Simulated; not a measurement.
# The crystal structure of Li₂CO₃

Li₂CO₃ in the monoclinic space group C2/c, a = 8.352 Å, b = 4.955 Å, c = 6.000 Å and β = 115.6°. Cell and atoms were relaxed with PBEsol with D3(BJ) dispersion.

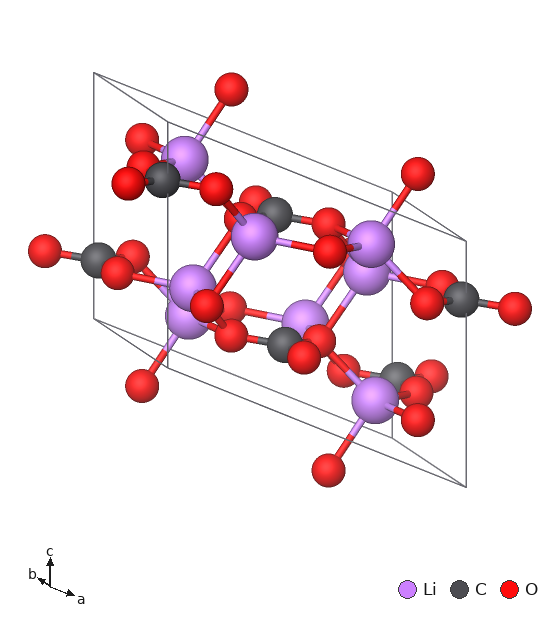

The frame is the conventional cell. Atoms beyond the cell are drawn where they complete the neighbours of those inside.

**How many O atoms surround each Li, and how are they arranged?** Four O, at the corners of a distorted tetrahedron, 1.87–1.99 Å away.

**How many O atoms surround each C, and how are they arranged?** Three O, in a flat triangle, 1.28–1.30 Å away.

The relaxed cell's volume is 4.2 % smaller than the measured one.

Run time: 75 s on 4 threads of Arm Neoverse V1, shared host (cell relaxation, PBEsol-D3(BJ), Li2CO3, 12 atoms, k-mesh 7×7×5, cutoff 420 eV).
